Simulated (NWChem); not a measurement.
**HI (hydrogen iodide) at TPSSh/def2-QZVPP (core potential)**

We compute a geometry optimisation of HI (hydrogen iodide). 

The results are computed with NWChem 7.3.0.

2 further runs of the same task are left out: 2 set aside as unsound or not needed.

**Experimental background.**

Huber and Herzberg, Constants of Diatomic Molecules quotes, for the gas: bond length 1.60916 Å.

The results are compared with them further down.

**1. The structure to begin with**

HI has 2 atoms, charge 0, and is taken as a singlet. SMILES: `I`. The shape is that of a PBE0-D4/def2-TZVP optimisation. The run starts from this shape.

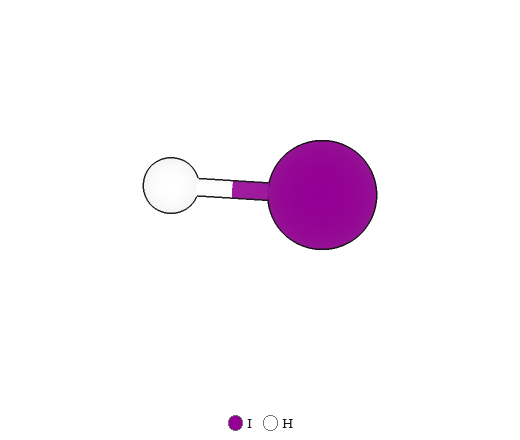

Viewed from a chosen angle; iodine purple, hydrogen white.

**2. A structure relaxation at TPSSh/def2-QZVPP (core potential)**

Input file mol.nw:

```
START mol
TITLE "HI TPSSh"
memory total 2200 mb

GEOMETRY units angstroms
  I       -0.683900       0.245800      -0.346200
  H        0.683900      -0.245800       0.346200
END

BASIS spherical bse
  I library def2-QZVPP
  H library def2-QZVPP
END

ECP bse
  I library def2-QZVPP
END

DFT
  xc xctpssh
  grid fine
  convergence energy 1e-08
  maxiter 100
  mulliken
  print low
END

DRIVER
  tight
  maxiter 40
END

TASK dft optimize
```

Launch:

```sh
$ nwchem mol.nw > mol.out
```

Standard output:

```text
[...]
 Group name             C4v
[...]
 d= 0,ls=0.0,diis     1   -298.2001113356 -3.06D+02  4.22D-03  1.65D-01     7.1
[...]
         Total DFT energy =     -298.219523704453
[...]
@    0    -298.21952370  0.0D+00  0.00033  0.00033  0.00000  0.00000     52.4
[...]
         Total DFT energy =     -298.219523916969
[...]
@    1    -298.21952392 -2.1D-07  0.00015  0.00015  0.00026  0.00044     85.1
[...]
         Total DFT energy =     -298.219523965481
[...]
         Total DFT energy =   -298.219523965481
[...]
@    2    -298.21952397 -4.9D-08  0.00000  0.00000  0.00022  0.00037    117.4
[...]
 d= 0,ls=0.0,diis     2   -298.2195239776 -5.68D-12  7.01D-08  8.33D-11   126.2
         Total DFT energy =     -298.219523977595
      One electron energy =     -534.714492098089
           Coulomb energy =      250.754962043261
    Exchange-Corr. energy =      -22.472842098956
 Nuclear repulsion energy =        8.212848176189
[...]
      Total Density - Mulliken Population Analysis
     ---------------------------------------------
    Atom       Charge   Shell Charges
 -----------   ------   -------------------------------------------------------
    1 I   25    25.03   0.03  0.71  1.15  0.21  0.85  0.89  0.10 -0.00  5.44  0.77  1.85  2.39  0.61  8.95  0.89  0.18  0.01  0.00  0.00  0.01  0.00  0.00
    2 H    1     0.97   0.10  0.33  0.41  0.08  0.00  0.01  0.04  0.00  0.00  0.00
[...]
         Total DFT energy =   -298.219523977595
                         DFT ENERGY GRADIENTS
    atom               coordinates                        gradient
                 x          y          z           x          y          z
   1 I       0.000000   0.000000  -0.057156    0.000000   0.000000  -0.000001
   2 H       0.000000   0.000000   2.986855    0.000000   0.000000   0.000001
[...]
@    3    -298.21952398 -1.2D-08  0.00000  0.00000  0.00000  0.00000    140.7
[...]
      Optimization converged
[...]
@    3    -298.21952398 -1.2D-08  0.00000  0.00000  0.00000  0.00000    140.7
[...]
```

It took 2.4 min on 1 thread of Intel Xeon Platinum 8488C (Sapphire Rapids), shared host; peak memory 0.16 GiB.

Steps, from the record of the run:

| step | energy from the first frame kept (eV) |
| --- | --- |
| 0 | 0.0000 |
| 1 | 0.0000 |
| 2 | 0.0000 |
| 3 | 0.0000 |

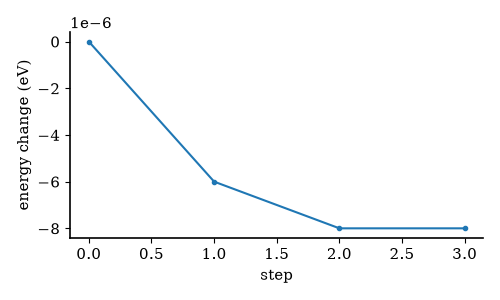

Energy along the run.

**3. Results**

At TPSSh/def2-QZVPP (core potential):

| quantity | value |
| --- | --- |
| total energy at the end | -298.21952 Eh |
| bond length | 1.611 Å |

What this shows: At the final geometry: Bond lengths: I1–H2 1.611 Å. The optimisation took 4 steps and changed the energy by -0.000 eV. Experiment gives 1.609 Å for the bond length (Huber and Herzberg, Constants of Diatomic Molecules), so the computed value is 0.002 Å (0.1 %) too high.
